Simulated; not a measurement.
# Exchange in RbVF₃, computed in two ways

RbVF₃ (space group Pm3̄m, No. 221), a = 4.182 Å. Both sets of couplings belong to the same antiferromagnetic state, calculated with the PBEsol+U functional (a plane-wave cutoff of 420 eV and 4 × 8 × 8 k-points for the magnetic cell of 10 atoms), with U = 3.2 eV on V d. One comes from small turns of the moments, whose directions were held while everything else could respond; the other from the magnetic force theorem: the moments turn rigidly by small angles and nothing else responds. Energies follow E = −Σ J(ij) e(i)·e(j) with each pair counted twice, so J > 0 favours parallel moments.

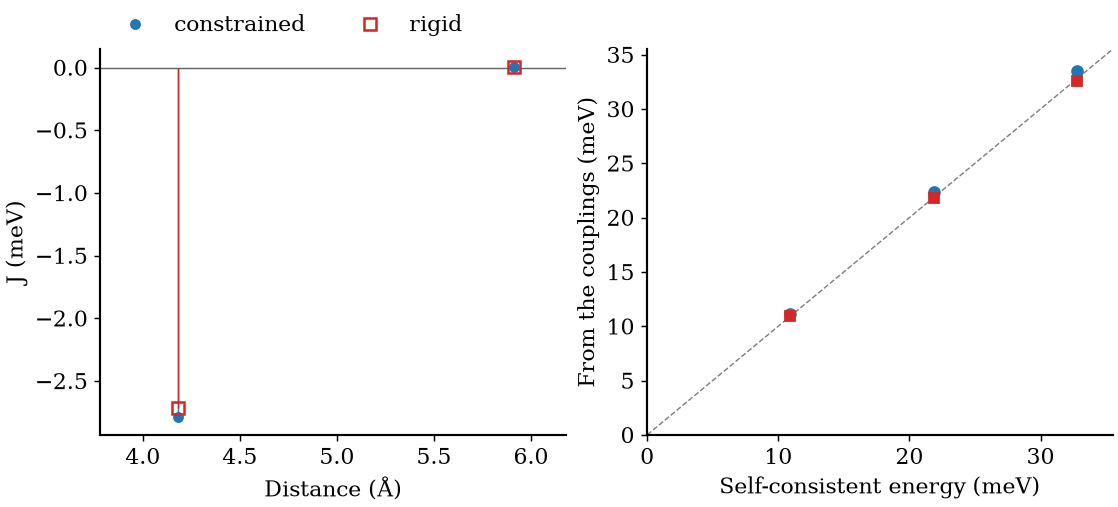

At 4.18 Å, where coupling is strongest, J is −2.79 meV with constrained and −2.71 meV with rigid moments. The second plot sets the energies of three other collinear orders, as the couplings predict them, against self-consistent runs (all per magnetic atom and from this state). The constrained set is off by 0.73 meV at most, the rigid one by 0.20 meV, and the rigid set is closer for every order, which can also be errors that cancel. Rigid moments are the cheaper approximation; they can miss the size of a coupling and at times its sign. Whether the real crystal orders in this way isn't compared here.

Measured cost of the runs behind these results (PBEsol+U, spin-polarised, RbVF3, cutoff 420 eV), all on 4 threads of Arm Neoverse V2, shared host:

| run | atoms | k-mesh | runs | wall time |
| --- | --- | --- | --- | --- |
| SCF | 5 | 8×8×8 | 1 | 3.7 s |
| SCF | 10 | 8×4×8 | 1 | 8.3 s |
| SCF | 10 | 8×8×4 | 1 | 8.6 s |
| SCF, exchange couplings and bands, from a saved state | 10 | 4×8×8 | 2 | 32 s to 3.7 min each |

Each time is that of one step. Some steps read the files of earlier runs, which need not all be listed here.
